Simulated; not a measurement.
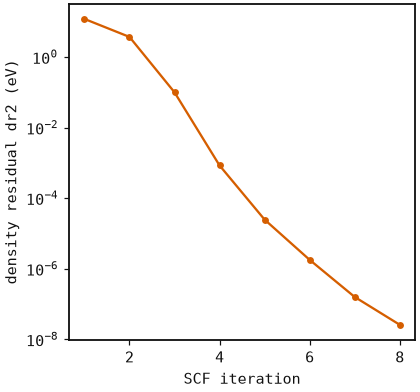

The plot shows the SCF iterations of a calculation: density residual dr2. The starting density is a sum of atomic densities corrected by a trained network.

TaTi₅N₆ (12 atoms in the cell), run with an electronic-structure code.

```
crystal:
  lattice:
    - [3.0215336145, 0.0, 0.0]
    - [0.0, 4.2861195508, 0.0]
    - [0.0, 0.0, 9.0796584122]
  atoms:
    - { symbol: "N", position: [0.0, 0.0, 0.0] }
    - { symbol: "N", position: [0.5, 0.5, 0.1715495336] }
    - { symbol: Ta, position: [0.0, 0.5, 0.0] }
    - { symbol: Ti, position: [0.5, 0.0, 0.1716517607] }
    - { symbol: "N", position: [0.0, 0.0, 0.3348543621] }
    - { symbol: "N", position: [0.5, 0.5, 0.5] }
    - { symbol: Ti, position: [0.0, 0.5, 0.3357695298] }
    - { symbol: Ti, position: [0.5, 0.0, 0.5] }
    - { symbol: "N", position: [0.0, 0.0, 0.6651456379] }
    - { symbol: "N", position: [0.5, 0.5, 0.8284504664] }
    - { symbol: Ti, position: [0.0, 0.5, 0.6642304702] }
    - { symbol: Ti, position: [0.5, 0.0, 0.8283482393] }
basis:
  ecutwfc: 420
kpoints:
  mp_grid: { grid: [12, 8, 4] }
hamiltonian:
  xc: pbe
scf:
  occupations: { method: fermi_dirac, width: 2.0 }
  max_iter: 75
output:
  forces: true
  eigenvalues: true
  stress: true
```

Launched with:
```bash
dft run input.yaml --threads 2 --pin off --max-ram 5120MiB --backend cpu --events-out ev --progress --plain --runs-dir out
```

How did this run end?

Answer. It converged, after 8 iterations. The residual falls at every step.

Is anything amiss with this input?

Answer. The input holds a fault (a smearing of electronvolts). The SCF closed all the same, which doesn't make the results meaningful for the real system.

The run behind this (12 atoms in its input) took 35 s of wall time on 2 threads of Intel Xeon Platinum 8488C (Sapphire Rapids), with a peak memory of 1.4 GiB. The host was shared with other jobs. The program was a development build.
